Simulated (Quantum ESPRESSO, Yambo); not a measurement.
# Diamond (Fd-3m, 2 atoms a cell): a self-consistent loop beyond G0W0, cycle by cycle, part 2 of 2

How far does self-consistency move the gap of Diamond (Fd-3m, 2 atoms a cell)?

Quantum ESPRESSO 7.5 and Yambo 5.3.0; PBE and many-body steps on it, plane waves. Known limits of the many-body steps: not at the basis limit; coarse k mesh.

So far. Step 4 (G0W0): The gap on the mesh goes from 4.21 eV to 5.46 eV, a correction of +1.25 eV. Step 5 (evGW0, cycle 1): Against G0W0 in Yambo (6×6×6 mesh, 29 bands, screening to 129.3 eV, Godby-Needs plasmon pole), the gap moves by +0.135 eV.

**6. evGW0, cycle 2**

Level of this step: evGW0 on PBE, plane waves, norm-conserving pseudopotentials (Yambo).

The corrected levels of the last cycle go back in.

The input, gw3.in:

```
HF_and_locXC
gw0
dyson
ppa
em1d
rim_cut
RandQpts= 1000000
RandGvec= 1 RL
EXXRLvcs= 74 Ry
VXCRLvcs= 296 Ry
Chimod= "HARTREE"
% BndsRnXp
 1 | 29 |
%
NGsBlkXp= 9.5 Ry
% LongDrXp
 1 | 1 | 1 |
%
% GbndRnge
 1 | 29 |
%
DysSolver= "n"
ExtendOut
PPAPntXp= 27.21138 eV
% QPkrange
 1 | 16 | 2 | 8 |
%
GfnQPdb= "E < ./gw2_fix/ndb.QP"
```

Launch:

```bash
> OMP_NUM_THREADS=1 mpirun -n 4 yambo -F gw3.in -J gw3,gw1_W -C gw3 > gw3.log
```

The log of the run:

```text
 Yambo, version 5.3.0

 [02] CORE Variables Setup
 =========================

  [... cell, symmetries and grids as in the set-up ...]

  [02.05] Energies & Occupations
  ==============================

  [X] === General ===
  [X] Electronic Temperature                        :  0.000000  0.000000 [eV K]
  [X] Bosonic    Temperature                        :  0.000000  0.000000 [eV K]
  [X] Finite Temperature mode                       : no
  [X] El. density                                   :  0.70524E+24 [cm-3]
[...]
Sx RL components                                 :   893

   QP @ state[ 1 ] K range                          :   1  16
   QP @ state[ 1 ] b range                          :   2   8
   GF energies kind                                 : Perdew, Burke & Ernzerhof(X)+Perdew, Burke & Ernzerhof(C)+ E < ./gw1/ndb.QP + @E Fit+ E < ./gw2_fix/
   GF WF`s kind                                     : Perdew, Burke & Ernzerhof(X)+Perdew, Burke & Ernzerhof(C)
   Xs energies kind                                 : Perdew, Burke & Ernzerhof(X)+Perdew, Burke & Ernzerhof(C)
   Xs WF`s kind                                     : Perdew, Burke & Ernzerhof(X)+Perdew, Burke & Ernzerhof(C)

 [13] Game Over & Game summary
```

Hardware: 4 MPI ranks of Arm Neoverse V1, shared host.

This step gave:

- quasiparticle gap on the mesh: 5.607 eV
- gap of the density functional on the mesh: 4.207 eV
- k of the valence top: 0, 0, 0
- k of the conduction bottom: 0, 0.3333, 0.3333
- least direct quasiparticle gap on the computed points: 7.575 eV

Against the cycle before, the gap moves by +0.016 eV.

The program's own table gives 5.810 eV, which is too large where the input levels are shifted: this version takes Σc at the unshifted level E₀, yet steps from the shifted one. The value above is the Newton step from E₀, E₀ + Z(Σc + Σx − Vxc), rebuilt from the printed columns.

**7. evGW0, cycle 3**

gw4.in, as its differences from gw3.in of step 6:

```diff
@@ -27,2 +27,2 @@
 %
-GfnQPdb= "E < ./gw2_fix/ndb.QP"
+GfnQPdb= "E < ./gw3_fix/ndb.QP"
```

Launch:

```bash
> OMP_NUM_THREADS=1 mpirun -n 4 yambo -F gw4.in -J gw4,gw1_W -C gw4 > gw4.log
```

The log of the run:

```text
 Yambo, version 5.3.0

 [02] CORE Variables Setup
 =========================

  [... cell, symmetries and grids as in the set-up ...]

  [02.05] Energies & Occupations
  ==============================

  [X] === General ===
  [X] Electronic Temperature                        :  0.000000  0.000000 [eV K]
  [X] Bosonic    Temperature                        :  0.000000  0.000000 [eV K]
  [X] Finite Temperature mode                       : no
  [X] El. density                                   :  0.70524E+24 [cm-3]
[...]
Sx RL components                                 :   893

   QP @ state[ 1 ] K range                          :   1  16
   QP @ state[ 1 ] b range                          :   2   8
   GF energies kind                                 : Perdew, Burke & Ernzerhof(X)+Perdew, Burke & Ernzerhof(C)+ E < ./gw1/ndb.QP + @E Fit+ E < ./gw2_fix/
   GF WF`s kind                                     : Perdew, Burke & Ernzerhof(X)+Perdew, Burke & Ernzerhof(C)
   Xs energies kind                                 : Perdew, Burke & Ernzerhof(X)+Perdew, Burke & Ernzerhof(C)
   Xs WF`s kind                                     : Perdew, Burke & Ernzerhof(X)+Perdew, Burke & Ernzerhof(C)

 [13] Game Over & Game summary
```

Numbers from this step:

```yaml
quasiparticle_gap_on_the_mesh: 5.610 eV
gap_of_the_density_functional_on_the_mesh: 4.207 eV
k_of_the_valence_top: 0, 0, 0
k_of_the_conduction_bottom: 0, 0.3333, 0.3333
least_direct_quasiparticle_gap_on_the_computed_points: 7.578 eV
```

Against the cycle before, the gap moves by +0.002 eV.

The program's own table gives 5.815 eV, which is too large where the input levels are shifted: this version takes Σc at the unshifted level E₀, yet steps from the shifted one. The value above is the Newton step from E₀, E₀ + Z(Σc + Σx − Vxc), rebuilt from the printed columns.

**8. evGW, cycle 1**

This step: evGW on PBE, plane waves, norm-conserving pseudopotentials.

gw5.in, as its differences from gw4.in of step 7:

```diff
@@ -27,2 +27,3 @@
 %
-GfnQPdb= "E < ./gw3_fix/ndb.QP"
+GfnQPdb= "E < ./gw1/ndb.QP"
+XfnQPdb= "E < ./gw1/ndb.QP"
```

Launch:

```bash
> OMP_NUM_THREADS=1 mpirun -n 4 yambo -F gw5.in -J gw5 -C gw5 > gw5.log
```

The log of the run:

```text
 Yambo, version 5.3.0

 [02] CORE Variables Setup
 =========================

  [... cell, symmetries and grids as in the set-up ...]

  [02.05] Energies & Occupations
  ==============================

  [X] === General ===
  [X] Electronic Temperature                        :  0.000000  0.000000 [eV K]
  [X] Bosonic    Temperature                        :  0.000000  0.000000 [eV K]
  [X] Finite Temperature mode                       : no
  [X] El. density                                   :  0.70524E+24 [cm-3]
[...]
Sx RL components                                 :   893

   QP @ state[ 1 ] K range                          :   1  16
   QP @ state[ 1 ] b range                          :   2   8
   GF energies kind                                 : Perdew, Burke & Ernzerhof(X)+Perdew, Burke & Ernzerhof(C)+ E < ./gw1/ndb.QP + @E Fit
   GF WF`s kind                                     : Perdew, Burke & Ernzerhof(X)+Perdew, Burke & Ernzerhof(C)
   Xs energies kind                                 : Perdew, Burke & Ernzerhof(X)+Perdew, Burke & Ernzerhof(C)
   Xs WF`s kind                                     : Perdew, Burke & Ernzerhof(X)+Perdew, Burke & Ernzerhof(C)

 [15] Game Over & Game summary
```

Numbers from this step:

- quasiparticle gap on the mesh: 5.778 eV
- gap of the density functional on the mesh: 4.207 eV
- k of the valence top: 0, 0, 0
- k of the conduction bottom: 0, 0.3333, 0.3333
- least direct quasiparticle gap on the computed points: 7.750 eV

Against G0W0 in Yambo (6×6×6 mesh, 29 bands, screening to 129.3 eV, Godby-Needs plasmon pole), the gap moves by +0.323 eV.

The program's own table gives 5.949 eV, which is too large where the input levels are shifted: this version takes Σc at the unshifted level E₀, yet steps from the shifted one. The value above is the Newton step from E₀, E₀ + Z(Σc + Σx − Vxc), rebuilt from the printed columns.

**9. evGW, cycle 2**

gw6.in, as its differences from gw5.in of step 8:

```diff
@@ -27,3 +27,3 @@
 %
-GfnQPdb= "E < ./gw1/ndb.QP"
-XfnQPdb= "E < ./gw1/ndb.QP"
+GfnQPdb= "E < ./gw5_fix/ndb.QP"
+XfnQPdb= "E < ./gw5_fix/ndb.QP"
```

Launch:

```bash
> OMP_NUM_THREADS=1 mpirun -n 4 yambo -F gw6.in -J gw6 -C gw6 > gw6.log
```

The log of the run:

```text
 Yambo, version 5.3.0

 [02] CORE Variables Setup
 =========================

  [... cell, symmetries and grids as in the set-up ...]

  [02.05] Energies & Occupations
  ==============================

  [X] === General ===
  [X] Electronic Temperature                        :  0.000000  0.000000 [eV K]
  [X] Bosonic    Temperature                        :  0.000000  0.000000 [eV K]
  [X] Finite Temperature mode                       : no
  [X] El. density                                   :  0.70524E+24 [cm-3]
[...]
Sx RL components                                 :   893

   QP @ state[ 1 ] K range                          :   1  16
   QP @ state[ 1 ] b range                          :   2   8
   GF energies kind                                 : Perdew, Burke & Ernzerhof(X)+Perdew, Burke & Ernzerhof(C)+ E < ./gw1/ndb.QP + @E Fit+ E < ./gw5_fix/
   GF WF`s kind                                     : Perdew, Burke & Ernzerhof(X)+Perdew, Burke & Ernzerhof(C)
   Xs energies kind                                 : Perdew, Burke & Ernzerhof(X)+Perdew, Burke & Ernzerhof(C)
   Xs WF`s kind                                     : Perdew, Burke & Ernzerhof(X)+Perdew, Burke & Ernzerhof(C)

 [15] Game Over & Game summary
```

This step gave:

```yaml
quasiparticle_gap_on_the_mesh: 5.862 eV
gap_of_the_density_functional_on_the_mesh: 4.207 eV
k_of_the_valence_top: 0, 0, 0
k_of_the_conduction_bottom: 0, 0.3333, 0.3333
least_direct_quasiparticle_gap_on_the_computed_points: 7.845 eV
```

Against the cycle before, the gap moves by +0.084 eV.

The program's own table gives 6.069 eV, which is too large where the input levels are shifted: this version takes Σc at the unshifted level E₀, yet steps from the shifted one. The value above is the Newton step from E₀, E₀ + Z(Σc + Σx − Vxc), rebuilt from the printed columns.

**10. evGW, cycle 3**

gw7.in, as its differences from gw6.in of step 9:

```diff
@@ -27,3 +27,3 @@
 %
-GfnQPdb= "E < ./gw5_fix/ndb.QP"
-XfnQPdb= "E < ./gw5_fix/ndb.QP"
+GfnQPdb= "E < ./gw6_fix/ndb.QP"
+XfnQPdb= "E < ./gw6_fix/ndb.QP"
```

Launch:

```bash
> OMP_NUM_THREADS=1 mpirun -n 4 yambo -F gw7.in -J gw7 -C gw7 > gw7.log
```

The log of the run:

```text
 Yambo, version 5.3.0

 [02] CORE Variables Setup
 =========================

  [... cell, symmetries and grids as in the set-up ...]

  [02.05] Energies & Occupations
  ==============================

  [X] === General ===
  [X] Electronic Temperature                        :  0.000000  0.000000 [eV K]
  [X] Bosonic    Temperature                        :  0.000000  0.000000 [eV K]
  [X] Finite Temperature mode                       : no
  [X] El. density                                   :  0.70524E+24 [cm-3]
[...]
Sx RL components                                 :   893

   QP @ state[ 1 ] K range                          :   1  16
   QP @ state[ 1 ] b range                          :   2   8
   GF energies kind                                 : Perdew, Burke & Ernzerhof(X)+Perdew, Burke & Ernzerhof(C)+ E < ./gw1/ndb.QP + @E Fit+ E < ./gw5_fix/
   GF WF`s kind                                     : Perdew, Burke & Ernzerhof(X)+Perdew, Burke & Ernzerhof(C)
   Xs energies kind                                 : Perdew, Burke & Ernzerhof(X)+Perdew, Burke & Ernzerhof(C)
   Xs WF`s kind                                     : Perdew, Burke & Ernzerhof(X)+Perdew, Burke & Ernzerhof(C)

 [15] Game Over & Game summary
```

Numbers from this step:

```yaml
quasiparticle_gap_on_the_mesh: 5.884 eV
gap_of_the_density_functional_on_the_mesh: 4.207 eV
k_of_the_valence_top: 0, 0, 0
k_of_the_conduction_bottom: 0, 0.3333, 0.3333
least_direct_quasiparticle_gap_on_the_computed_points: 7.870 eV
```

Against the cycle before, the gap moves by +0.022 eV.

The program's own table gives 6.100 eV, which is too large where the input levels are shifted: this version takes Σc at the unshifted level E₀, yet steps from the shifted one. The value above is the Newton step from E₀, E₀ + Z(Σc + Σx − Vxc), rebuilt from the printed columns.

**11. evGW, cycle 4**

gw8.in, as its differences from gw7.in of step 10:

```diff
@@ -27,3 +27,3 @@
 %
-GfnQPdb= "E < ./gw6_fix/ndb.QP"
-XfnQPdb= "E < ./gw6_fix/ndb.QP"
+GfnQPdb= "E < ./gw7_fix/ndb.QP"
+XfnQPdb= "E < ./gw7_fix/ndb.QP"
```

Launch:

```bash
> OMP_NUM_THREADS=1 mpirun -n 4 yambo -F gw8.in -J gw8 -C gw8 > gw8.log
```

The log of the run:

```text
 Yambo, version 5.3.0

 [02] CORE Variables Setup
 =========================

  [... cell, symmetries and grids as in the set-up ...]

  [02.05] Energies & Occupations
  ==============================

  [X] === General ===
  [X] Electronic Temperature                        :  0.000000  0.000000 [eV K]
  [X] Bosonic    Temperature                        :  0.000000  0.000000 [eV K]
  [X] Finite Temperature mode                       : no
  [X] El. density                                   :  0.70524E+24 [cm-3]
[...]
Sx RL components                                 :   893

   QP @ state[ 1 ] K range                          :   1  16
   QP @ state[ 1 ] b range                          :   2   8
   GF energies kind                                 : Perdew, Burke & Ernzerhof(X)+Perdew, Burke & Ernzerhof(C)+ E < ./gw1/ndb.QP + @E Fit+ E < ./gw5_fix/
   GF WF`s kind                                     : Perdew, Burke & Ernzerhof(X)+Perdew, Burke & Ernzerhof(C)
   Xs energies kind                                 : Perdew, Burke & Ernzerhof(X)+Perdew, Burke & Ernzerhof(C)
   Xs WF`s kind                                     : Perdew, Burke & Ernzerhof(X)+Perdew, Burke & Ernzerhof(C)

 [15] Game Over & Game summary
```

Numbers from this step:

```
quasiparticle gap on the mesh                         : 5.890 eV
gap of the density functional on the mesh             : 4.207 eV
k of the valence top                                  : 0, 0, 0
k of the conduction bottom                            : 0, 0.3333, 0.3333
least direct quasiparticle gap on the computed points : 7.877 eV
```

Against the cycle before, the gap moves by +0.006 eV.

The program's own table gives 6.109 eV, which is too large where the input levels are shifted: this version takes Σc at the unshifted level E₀, yet steps from the shifted one. The value above is the Newton step from E₀, E₀ + Z(Σc + Σx − Vxc), rebuilt from the printed columns.

**12. The runs together**

| run | mesh | bands | screening cutoff (eV) | DFT gap (eV) | gap on the mesh (eV) | direct (eV) |
| --- | --- | --- | --- | --- | --- | --- |
| G0W0 | 6×6×6 | 29 | 129.3 | 4.207 | 5.455 | 7.368 |
| evGW0, cycle 1 | 6×6×6 | 29 | 129.3 | 4.207 | 5.591 | 7.553 |
| evGW0, cycle 2 | 6×6×6 | 29 | 129.3 | 4.207 | 5.607 | 7.575 |
| evGW0, cycle 3 | 6×6×6 | 29 | 129.3 | 4.207 | 5.610 | 7.578 |
| evGW, cycle 1 | 6×6×6 | 29 | 129.3 | 4.207 | 5.778 | 7.750 |
| evGW, cycle 2 | 6×6×6 | 29 | 129.3 | 4.207 | 5.862 | 7.845 |
| evGW, cycle 3 | 6×6×6 | 29 | 129.3 | 4.207 | 5.884 | 7.870 |
| evGW, cycle 4 | 6×6×6 | 29 | 129.3 | 4.207 | 5.890 | 7.877 |

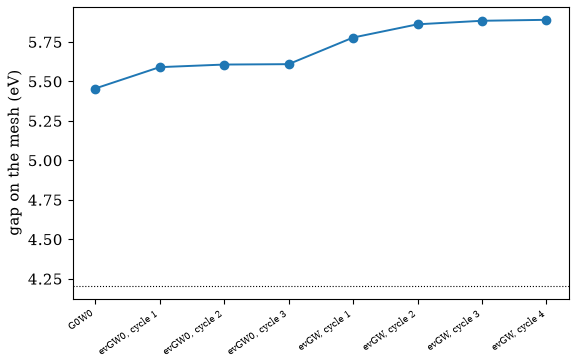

The gap through the cycles; the dotted line is the starting gap.

**13. Results**

```
G0W0           : 5.455 eV
evGW0, cycle 1 : 5.591 eV
evGW0, cycle 2 : 5.607 eV
evGW0, cycle 3 : 5.610 eV
evGW, cycle 1  : 5.778 eV
evGW, cycle 2  : 5.862 eV
evGW, cycle 3  : 5.884 eV
evGW, cycle 4  : 5.890 eV
known limits   : not at the basis limit; coarse k mesh
```

In words: evGW0 ends at 5.61 eV, +0.15 eV from G0W0, after 3 cycles; the last moved the gap by 0.002 eV. evGW ends at 5.89 eV, +0.44 eV from G0W0, after 4 cycles; the last moved the gap by 0.006 eV. Against experiment, by evGW, cycle 4: the gap of 5.89 eV lies +0.42 eV from the measured 5.47 eV (kind not stated, quoted 2024); the gap of 5.89 eV lies +0.39 eV from the measured 5.5 eV (kind not stated, quoted 2019). These are gaps on the mesh, at modest bands and cutoff. The calculation has static nuclei and no excitons; a measured gap holds zero-point and thermal motion, which mostly lowers it. Bands and cutoff are finite, so the gap is not at the basis limit. The miss can reach some tenths of an eV and take either sign; the mesh is an error of its own. The 6×6×6 mesh is coarse for this cell, which bears on the long-range parts of exchange and screening.

[Paths, hosts, dates, memory and timing lines, banners, echoed tables and standing remarks are left out of the program output.]

[Logs are printed without paths, hosts, clocks, repeated set-up lines and the standing remarks that a program may print on its own settings, such as how far it seeks lower states.]

[Runs of the session that timed out or met a known fault of the program may be left out.]

[Hosts, paths, dates, database ids (printed as entryN), source tags and the programs' standing remarks are cut or masked in the printed files.]
